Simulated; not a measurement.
**ZnCu2GeS4: unfolded bands**

Aim: the bands of ZnCu2GeS4 unfolded onto the small cell's zone, to see what the superstructure does to them.

Method: DFT, LDA, plane-wave PAW, default files, scalar-relativistic.

## (1) Set-up

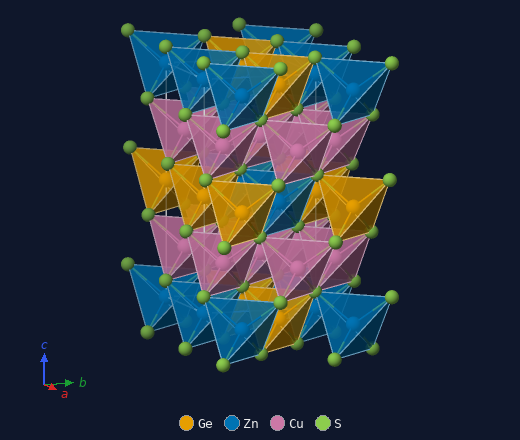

The starting structure, seen slightly off an axis (germanium orange, zinc blue, copper pink, sulfur green). 2×1×1 cells are drawn. This picture shows the conventional cell, with its axes. Some periodic images of atoms are drawn too.

## (2) Effective bands

The supercell folds the bands of 4 small cells together. Projecting each state on the small cell's wave vectors undoes that and gives the initial-state part of what angle-resolved photoemission maps, without matrix elements.

Contents of input.yaml:

```yaml
crystal:
  lattice:
    - [-2.6342953058, 2.6342953058, 5.2958273112]
    - [2.6342953058, -2.6342953058, 5.2958273112]
    - [2.6342953058, 2.6342953058, -5.2958273112]
  atoms:
    - { symbol: Ge, position: [0.5, 0.5, 0.0] }
    - { symbol: Zn, position: [0.0, 0.0, 0.0] }
    - { symbol: Cu, position: [0.75, 0.25, 0.5] }
    - { symbol: Cu, position: [0.25, 0.75, 0.5] }
    - { symbol: S, position: [0.6154192, 0.12987864, 0.0] }
    - { symbol: S, position: [0.3845808, 0.3845808, 0.51445944] }
    - { symbol: S, position: [0.12987864, 0.6154192, 0.0] }
    - { symbol: S, position: [0.87012136, 0.87012136, 0.48554056] }
kpoints:
  mp_grid: { grid: [8, 8, 8] }
  band_path:
    path:
      - [[0.0, 0.0, 0.0], [0.0, 0.0, 0.5], [0.25, 0.25, 0.25], [0.0, 0.5, 0.0], [0.0, 0.0, 0.0], [0.5, 0.5, -0.5], [0.311859, 0.688141, -0.311859]]
      - [[-0.311859, 0.311859, 0.311859], [0.0, 0.0, 0.0]]
      - [[0.0, 0.0, 0.5], [-0.123718, 0.123718, 0.5]]
      - [[0.5, 0.5, -0.123718], [0.5, 0.5, -0.5]]
    npoints: 5
scf:
  occupations: { method: fermi_dirac, width: 0.02 }
  n_extra_bands: 10
hamiltonian:
  xc: lda
  pseudopotentials: { kind: paw }
output:
  forces: true
  stress: true
  dos:
    projected: true
    de: 0.05
    e_range: [-30, 12]
    nscf_kmesh: { grid: [10, 10, 10] }
  fatbands: true
  eigenstates:
    kpoints:
      - [0.0, 0.0, 0.0]
      - [0.08362, 0.08362, -0.08362]
      - [0.16724, 0.16724, -0.16724]
      - [0.25086, 0.25086, -0.25086]
      - [0.33448, 0.33448, -0.33448]
      - [0.4181, 0.4181, -0.4181]
      # [... 46 more points ...]
      - [0.08663, -0.07975, -0.08663]
      - [0.045035, -0.038155, -0.045035]
    e_range: [-12.0, 8.0]
    unfold: { supercell_matrix: [[2, 0, -1], [0, 2, -1], [-1, -1, 2]] }
  write_density: true
  write_potential: true
  elf: true
  volumetric_format: npy
```

Started as:

```console
dft run input.yaml --threads 4 --pin off --max-ram 10240MiB --backend cpu --events-out ev --progress --plain --runs-dir out
```

Numbers of over 12 decimals in the logs are rounded to 6 here.

The program printed:

```text
scf.n_extra_bands = 10 over 44 filled bands (N_el = 88.0): the run solves 54 bands
Engine: dft, x86_64-unknown-linux-gnu
Pseudopotentials: kind: paw
Pseudopotential: Ge, paw, valence charge 14, recommended cutoff 420 eV (normal), Ge.paw
Pseudopotential: Zn, paw, valence charge 12, recommended cutoff 420 eV (normal), Zn.paw
Pseudopotential: Cu, paw, valence charge 19, recommended cutoff 420 eV (normal), Cu.paw
Pseudopotential: S, paw, valence charge 6, recommended cutoff 420 eV (normal), S.paw
Functional definition: SPW92
  exchange = slater_x
  correlation = pw_c
Crystal: 8 atoms, lattice volume = 147.002 Å³
Basis set: ecut = 420 eV, 2897 PW (Γ)
Bands: 54, of which v1, the nominal top of the filled ones, is band 44 counted from 1 (43 counted from 0)
Symmetry: 8 space group operations
Space group: I-42m (ITA 121), of the structure as read, at distance tolerance 5.3e-5 Å
k-points: 59 of 512 (time reversal used)
Non-local potential: Ge, projectors of the file, l = 0: 2, l = 1: 2, l = 2: 3, l = 3: 1
Non-local potential: Zn, projectors of the file, l = 0: 2, l = 1: 2, l = 2: 3, l = 3: 1
Non-local potential: Cu, projectors of the file, l = 0: 3, l = 1: 2, l = 2: 3, l = 3: 1
Non-local potential: S, projectors of the file, l = 0: 2, l = 1: 2, l = 2: 2
PAW form: soft (Blöchl's): semilocal exchange-correlation on the pseudo side does not see the compensation charge
PAW frozen core: Ge, regenerated for the run's functional, and the local potential with it (the file was generated under x = pbe(κ = 0.804, μ = 0.219515), c = pbe(β = 0.066725))
PAW frozen core: Zn, regenerated for the run's functional, and the local potential with it (the file was generated under x = pbe(κ = 0.804, μ = 0.219515), c = pbe(β = 0.066725))
PAW frozen core: Cu, regenerated for the run's functional, and the local potential with it (the file was generated under x = pbe(κ = 0.804, μ = 0.219515), c = pbe(β = 0.066725))
PAW frozen core: S, regenerated for the run's functional, and the local potential with it (the file was generated under x = pbe(κ = 0.804, μ = 0.219515), c = pbe(β = 0.066725))
PAW one-centre angular grid: Ge, 590 points (default); XC on 64 Gauss nodes
PAW one-centre angular grid: Zn, 590 points (default); XC on 64 Gauss nodes
PAW one-centre angular grid: Cu, 590 points (default); XC on 64 Gauss nodes
PAW one-centre angular grid: S, 110 points (default); XC on 64 Gauss nodes
Initial density: superposition of atomic densities (neutral atoms: chi_scale 0, normalization atom), corrected by the library's trained network
Initial wavefunctions: pseudopotential atomic-orbital guess
Functional: x = slater, c = lda
SCF iter   1: F=—  HF=-24055.407842 eV  |F-HF|=—  |Δ(HF+E_count)|=         —  Δρ=1.07e-2  dr2=9.77e-2  ethr=1.77e-3  ⟨swp⟩=6.2  Hψ=12477  notcnv=0  defer=6
preconditioner: auto → Resta (q_TF=auto, 2.505 Å⁻¹)  ε∞=5.5  [insulator: Δε(μ)=0.293 eV  Ē_g=12.243 eV  σ=0.020 eV  W_gap=1.00  n_scr=36 (ndim 8)  ℏωp=26.0 eV  f_vac=0.030  D(μ)=0.00/eV (n_scr^D=0)  ε∞_Penn≈5.5]
SCF iter   2: F=—  HF=-24055.402379 eV  |F-HF|=—  |Δ(HF+E_count)|=   5.46e-3  Δρ=8.59e-3  dr2=8.68e-2  ethr=1.11e-4  ⟨swp⟩=2.0  Hψ=6636  notcnv=0  defer=269
SCF iter   3: F=—  HF=-24055.384623 eV  |F-HF|=—  |Δ(HF+E_count)|=   1.78e-2  Δρ=4.08e-3  dr2=1.38e-2  ethr=9.86e-5  ⟨swp⟩=2.0  Hψ=4226  notcnv=0  defer=269
SCF iter   4: F=—  HF=-24055.381462 eV  |F-HF|=—  |Δ(HF+E_count)|=   3.16e-3  Δρ=1.21e-3  dr2=1.13e-3  ethr=1.57e-5  ⟨swp⟩=2.0  Hψ=4631  notcnv=0  defer=265
SCF iter   5: F=—  HF=-24055.381127 eV  |F-HF|=—  |Δ(HF+E_count)|=   3.35e-4  Δρ=3.23e-4  dr2=1.13e-4  ethr=1.29e-6  ⟨swp⟩=2.1  Hψ=4449  notcnv=0  defer=265
SCF iter   6: F=—  HF=-24055.381107 eV  |F-HF|=—  |Δ(HF+E_count)|=   2.02e-5  Δρ=7.64e-5  dr2=1.08e-5  ethr=1.29e-7  ⟨swp⟩=2.4  Hψ=4617  notcnv=0  defer=265
SCF iter   7: F=—  HF=-24055.381139 eV  |F-HF|=—  |Δ(HF+E_count)|=   3.19e-5  Δρ=4.62e-5  dr2=2.69e-6  ethr=1.22e-8  ⟨swp⟩=2.1  Hψ=3853  notcnv=0  defer=265
SCF iter   8: F=—  HF=-24055.381139 eV  |F-HF|=—  |Δ(HF+E_count)|=   3.26e-7  Δρ=1.21e-5  dr2=1.58e-7  ethr=3.06e-9  ⟨swp⟩=2.1  Hψ=4143  notcnv=0  defer=265
SCF iter   9: F=-24055.381139 eV  HF=-24055.381139 eV  |F-HF|=4.47e-9  |Δ(HF+E_count)|=   1.74e-8  Δρ=4.52e-6  dr2=2.00e-8  ethr=1.14e-10  ⟨swp⟩=12.4  Hψ=20827  notcnv=0
SCF 1 converged in 9 iterations: F = -24055.381139 eV  dr2 = 2.00e-8
  greatest PAW one-centre occupation: 1.000 electrons in one spin orbital (limit 2), on the Cu atom at site 3 (counted from 0), in its partial waves of l = 0
NSCF: frozen V_eff on 49 k-points
NSCF: frozen V_eff on 102 k-points
[...]
SCF converged after 9 iterations
Free energy (F): -24055.381139 eV
Harris-Foulkes:  -24055.381139 eV  (|F-HF|=4.47e-9)
Internal energy: -24055.381139 eV  (E = F + TS)
E sigma→0 (E₀):  -24055.381139 eV
Entropy (-TS):   -0.000000 eV (-0.000 meV/atom)
Fermi energy:    8.331551 eV
--- Per-component energies (eV) ---
  E_band       = -1146.178914
  E_kinetic    = 1275.113904
  E_local      = -16184.215059  (includes V_loc(G=0)·N_el)
  E_nonlocal   = 1957.594245
  E_hartree    = 7082.756983
  E_xc         = -772.954793
  E_vxc        = -699.591098  (∫ρ·V_xc dr)
  E_paw        = -9170.216190  (= ΣΔE_a)
  E_vpaw       = -1660.612432  (= ΣTr[D̂ρ^β])
  E_aug_tail   = 0.000275  (compensation charges beyond the density's cutoff)
  E_ewald      = -8248.438082
  E_core_change = 4.977578  (= ΣΔE_core)
  E_smearing   = -0.000000  (= −TS)
  E_closure    = 0.000000  (closes the sum)
  Σ components = -24055.381139   (vs F -24055.381139, Δ=0.00e0)
--- Forces (eV/Å), atoms counted from 1 ---
  atom   1  Ge     0.00000000     0.00000000     0.00000000
  atom   2  Zn     0.00000000     0.00000000     0.00000000
  atom   3  Cu     0.00000000    -0.00000000    -0.00000000
  atom   4  Cu     0.00000000     0.00000000    -0.00000000
  atom   5  S     -0.09575431     0.09575431    -0.21593201
  atom   6  S     -0.09575431    -0.09575431     0.21593201
  atom   7  S      0.09575431    -0.09575431    -0.21593201
  atom   8  S      0.09575431     0.09575431     0.21593201
  max |Σ_I F_I| component: 2.78e-17 eV/Å
--- Stress (GPa, compression-positive) ---
       -3.469363       0.000000       0.000000
        0.000000      -3.469363      -0.000000
       -0.000000      -0.000000      -3.496101
  P = ⅓ Tr σ = -3.4783 GPa (-34.783 kbar)
--- Band table (eV; the first three rows and the last of 59) ---
  k-point 0: bands = [... 40 lower, 6.2690, 7.8242, 8.1398, 8.1398, 8.5053, 9.9931, 11.3144, 11.6719, ... 6 higher]
  k-point 1: bands = [... 40 lower, 6.4629, 7.4116, 7.7027, 8.0950, 9.1058, 10.3688, 11.3535, 11.7997, ... 6 higher]
  k-point 2: bands = [... 40 lower, 6.7633, 7.0246, 7.1530, 7.9564, 9.3942, 10.9126, 11.4565, 11.6846, ... 6 higher]
  k-point 58: bands = [... 40 lower, 6.5728, 6.6829, 7.3522, 7.3522, 9.5719, 10.1096, 10.1096, 10.1964, ... 6 higher]
```

The job ended after 25 s (4 threads of Intel Xeon 6975P-C (Granite Rapids), shared host; peak memory 1.1 GiB).

Reading the cycles: dr2 is the Hartree energy of the density residual (eV), the measure of convergence; HF is the Harris–Foulkes estimate of the energy, which meets the free energy F at convergence.

This step gave:

* free energy: -24055.3811 eV
* Fermi energy: 8.332 eV
* symmetry operations: 8
* pressure: -3.478 GPa
* gap on the k-mesh: 0.3655 eV
* zero of energy: valence-band maximum
* share of occupied states in no projected shell: 0.01 of the occupied states in the window
* gap on the path: 0.3655 eV
* least direct gap on the path: 0.3655 eV
* valence top on path: 0 eV

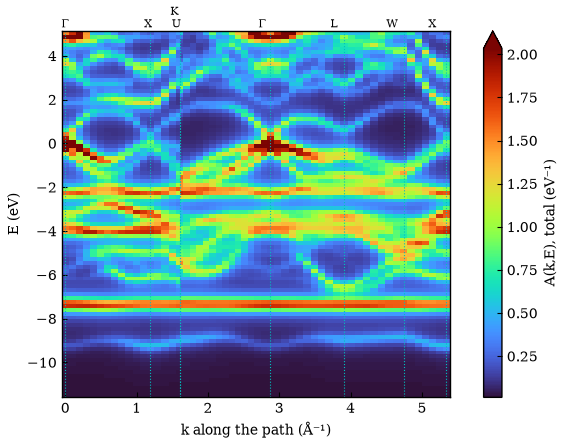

A(k,E), total over k along the path and E. Zero: valence-band maximum.

The electronic bands at the labelled points (eV, zero at the valence-band maximum; v1 is the highest filled band, c1 the lowest empty one):

```csv
point,v4,v3,v2,v1,c1,c2,c3,c4
Γ,-1.87,-0.32,0.00,0.00,0.36,1.85,3.17,3.53
X,-1.47,-0.60,-0.54,-0.35,0.63,2.28,2.77,4.21
P,-1.15,-1.15,-0.52,-0.37,0.96,2.08,3.66,3.66
N,-1.35,-1.24,-0.90,-0.84,1.88,3.15,3.40,3.94
Γ,-1.87,-0.32,0.00,0.00,0.36,1.85,3.17,3.53
M,-1.57,-1.46,-0.79,-0.79,1.43,1.97,1.97,2.06
S,-1.44,-1.39,-1.07,-0.52,1.69,2.48,3.30,3.64
jump to S0,-1.44,-1.39,-1.07,-0.52,1.69,2.48,3.30,3.64
Γ,-1.87,-0.32,0.00,0.00,0.36,1.85,3.17,3.53
jump to X,-1.47,-0.60,-0.54,-0.35,0.63,2.28,2.77,4.21
R,-1.31,-0.79,-0.79,-0.43,0.94,2.80,2.93,4.08
jump to G,-1.31,-0.79,-0.79,-0.43,0.94,2.80,2.93,4.08
M,-1.57,-1.46,-0.79,-0.79,1.43,1.97,1.97,2.06
```

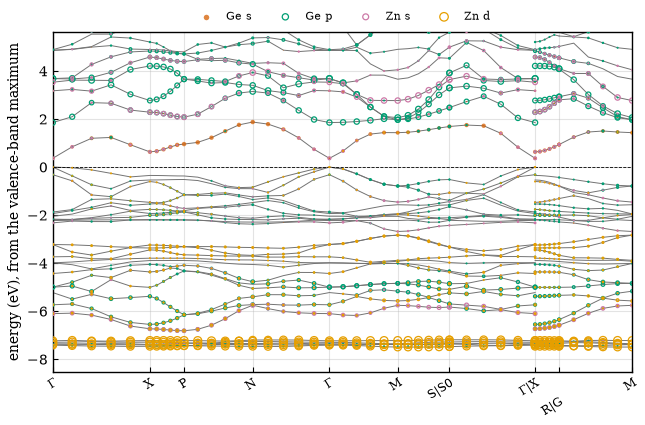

Electronic bands along the path; dots are coloured as in the legend, and their area grows with the weight.

Peaks of A(k,E) at the labelled points: for each region the eleven nearest the zero at most, each over 6 % of that point's highest, and the highest may be left out; weight and spread sum the levels within three half widths or 0.3 eV, so near peaks share levels. Peaks of the spectral function, the first 40 of 64 rows:

```csv
point,weight on,E (eV),A (1/eV),weight near the peak,rms spread of levels (eV)
Γ,total,-7.35,1.956,1.318,0.061
Γ,total,-5.75,0.278,0.163,0.173
Γ,total,-4.97,0.234,0.093,0.257
Γ,total,-3.95,1.607,1.262,0.146
Γ,total,-3.23,1.253,1.139,0.256
Γ,total,-2.27,1.587,0.996,0.077
Γ,total,-0.01,2.983,2.884,0.237
Γ,total,1.85,0.373,0.17,0
Γ,total,3.19,0.782,1.09,0.233
Γ,total,3.67,1.338,1.09,0.233
Γ,total,4.87,2.625,1.623,0.013
X,total,-7.33,1.729,1.157,0.065
X,total,-6.11,1.102,0.645,0.074
X,total,-4.99,1.024,0.556,0.071
X,total,-3.97,1.97,1.351,0.119
X,total,-3.23,1.895,1.391,0.228
X,total,-2.27,1.662,1.062,0.094
X,total,-0.01,0.963,0.905,0.239
X,total,1.85,1.265,0.759,0
X,total,3.19,0.924,0.907,0.203
X,total,3.53,0.864,0.907,0.203
X,total,4.87,0.359,0.202,0.011
U,total,-4.17,1.158,1.457,0.293
U,total,-3.85,1.319,1.581,0.351
U,total,-3.33,1.002,1.148,0.252
U,total,-2.09,1.65,1.129,0.164
U,total,-1.39,0.877,0.734,0.225
U,total,-1.03,0.696,0.734,0.225
U,total,-0.19,0.503,0.258,0
U,total,1.25,0.502,0.284,0
U,total,2.77,0.779,0.653,0.256
U,total,3.33,0.551,0.854,0.395
U,total,4.47,0.581,0.312,0.108
K,total,-4.43,0.65,1.029,0.412
K,total,-3.93,1.011,0.886,0.269
K,total,-3.23,0.567,0.41,0.246
K,total,-2.27,1.813,1.416,0.168
K,total,-1.93,1.472,2.343,0.332
K,total,-1.59,1.624,1.423,0.201
K,total,1.51,0.315,0.156,0
```

Edge weights, by row:

```csv
state (among the solved points),E (eV),k1,k2,k3,weight
valence top,0,0,0,0,0.744
valence top,0,0.5,0.5,0,0.229
valence top,0,0.75,0.25,0.5,0.014
valence top,0,0.25,0.75,0.5,0.014
conduction bottom,0.365,0,0,0,0.659
conduction bottom,0.365,0.5,0.5,0,0.211
conduction bottom,0.365,0.75,0.25,0.5,0.065
conduction bottom,0.365,0.25,0.75,0.5,0.065
```

The DOS has structure finer than the step of the table below, so its rows give means over 2 eV, whole bins alone (the curve runs from -27.2 to 4.87 eV). Peaks (eV: height): total -25.7: 100, -7.4: 36.4, -3.9: 15.7, -2.2: 27.8; Cu 3d -3.9: 6.02, -2.2: 26.4; S 3p -4.3: 6.35, -3.9: 9.28, -3.7: 8.46, -3.3: 6.94; Zn 3d -7.4: 32.0; Ge 4p -13.3: 1.18, -5.3: 0.975, -4.7: 0.789, 3.3: 2.14.

* holds the states left over by the projection beside any projected weight of its own, shared among the starred shells. Table of DOS by E, zero at the valence-band maximum; means over each step; 7 of 12 lines; values in states/eV/cell:

```csv
E (eV),total,Cu 3d,S 3p,Zn 3d,Ge 4p,S 3s,Ge 4s
-26,5.00,0,0.00446,0,1.7e-4,0.00337,0
-24,0,0,0,0,0,0,0
-22,0,0,0,0,0,0,0
-20,0,0,0,0,0,0,0
-18,0,0,0,0,0,0,0
-16,0.0542,9.1e-5,0.00134,4.2e-5,2.4e-4,0.0302,0.00974
-14,3.95,0.0587,0.0527,0.0340,0.304,2.98,0.223
-12,0,0,0,0,0,0,0
-10,0.231,0.00322,0.0866,0.0127,1.6e-4,0.0311,0.0826
-8,5.77,0.0315,0.613,4.58,0.0402,0.164,0.276
-6,3.32,0.218,2.07,0.134,0.369,0.0673,0.00470
-4,7.61,2.08,4.72,0.190,0.249,0.0734,0.0113
-2,7.97,6.34,1.11,0.0258,0.109,0.121,0.0425
0,2.20,1.06,0.955,0.0105,0.0254,0.0352,0.0280
2,2.31,0.0852,0.683,0.00419,0.476,0.173,0.253
```

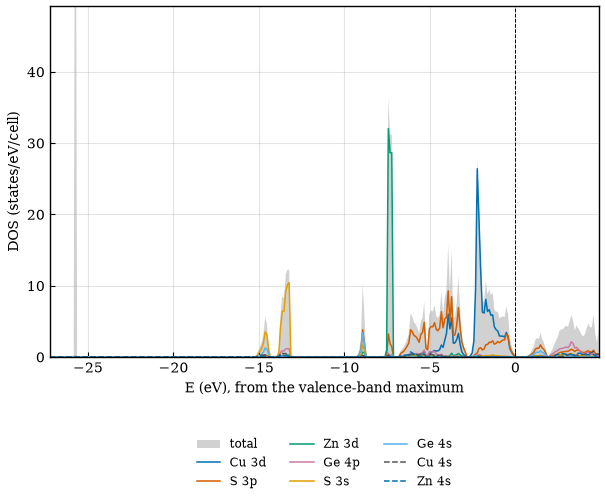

DOS against E. The peaks of deep states run off the scale.

Simulated valence spectra by photon energy, shown to 13 eV, since a deeper line would dwarf them at some energies; the 100 % can be that line's tail at the edge; this run's widths, added to any smearing of the DOS itself: Gaussian 0.1 eV, Lorentzian 0.05 eV plus 0.03 an eV of depth. Table of intensity by binding energy, zero at the valence-band maximum; values in % of the maximum within 13 eV:

```csv
binding energy (eV),21.2 eV,60 eV,100 eV,1486.7 eV,9251.7 eV
0,3.48,1.67,1.68,1.45,0.972
2,49.2,63.0,62.9,50.1,24.8
4,92.1,30.0,29.8,26.0,15.9
6,44.4,8.40,8.53,11.9,31.3
8,4.27,5.07,6.08,6.87,6.88
10,0.902,0.605,0.641,1.20,4.56
12,-,0.658,0.554,1.93,8.94
```

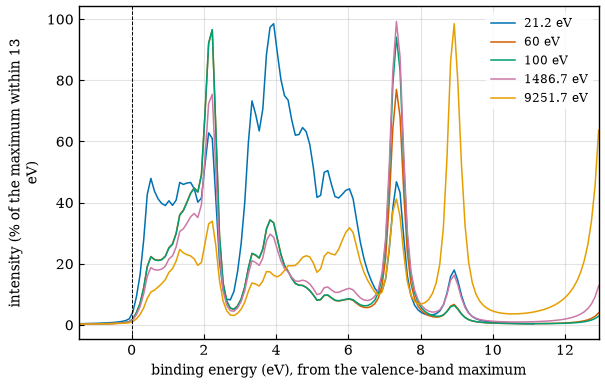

Intensity, plotted against binding energy.

Maxima picked by a test of local sharpness, so broad peaks and shoulders can be missing; peaks within 0.45 eV of a curve's cut are left out. Valence peaks, by row, the first 40 of 61 rows:

```csv
photon energy (eV),binding energy (eV),height (% of the maximum within 13 eV),main shell,its share (%)
21.2,8.907,18.24,S 3p,93.8
21.2,7.357,47.68,Zn 3d,59.71
21.2,6.007,44.69,S 3p,86.97
21.2,5.407,51.3,S 3p,85.16
21.2,4.757,64.93,S 3p,86.58
21.2,3.907,100,S 3p,86.64
21.2,3.357,74.18,S 3p,87.81
21.2,2.157,64.17,Cu 3d,74.71
21.2,1.557,47.12,S 3p,56.04
21.2,1.357,47.15,S 3p,61.19
21.2,1.057,40.97,S 3p,69.91
21.2,0.5067,48.25,S 3p,79.64
60,25.76,13.04,Ge 3d,99.66
60,14.61,4.661,S 3s,80.32
60,13.41,13.3,S 3s,90.19
60,8.907,6.868,Zn 3d,28.89
60,7.357,77.64,Zn 3d,96.27
60,6.007,8.453,S 3p,52.24
60,5.357,9.879,S 3p,50.03
60,3.857,34.64,Cu 3d,68.21
60,3.357,23.79,Cu 3d,60.89
60,2.207,100,Cu 3d,98
60,1.757,44.86,Cu 3d,93.12
60,0.5567,22.5,Cu 3d,79.34
100,25.76,36.68,Ge 3d,99.89
100,13.41,9.522,S 3s,85.32
100,8.907,6.526,Zn 3d,37.48
100,7.357,94.88,Zn 3d,97.13
100,6.057,8.592,S 3p,49.43
100,5.357,9.973,S 3p,48.03
100,3.857,34.58,Cu 3d,68.4
100,3.357,23.92,Cu 3d,60.62
100,2.207,100,Cu 3d,98.1
100,1.757,44.75,Cu 3d,93.46
100,0.5567,22.38,Cu 3d,79.84
1487,25.76,83.75,Ge 3d,99.88
1487,14.61,16.32,S 3s,76.17
1487,13.41,43.74,S 3s,91.07
1487,8.907,16.6,Ge 4s,41.13
1487,7.357,100,Zn 3d,95.42
```

(Continued in part 2 of 2.)

[Logs are printed without paths, hosts, clocks, repeated set-up lines and the standing remarks that a program may print on its own settings, such as how far it seeks lower states.]

[Hosts, paths, dates, database ids (printed as entryN), source tags and the programs' standing remarks are cut or masked in the printed files.]

[Maps of the electrostatic potential energy from the program leave out the sawtooth potential of an applied field or a dipole correction, so their vacuum need not be flat; work functions include it.]
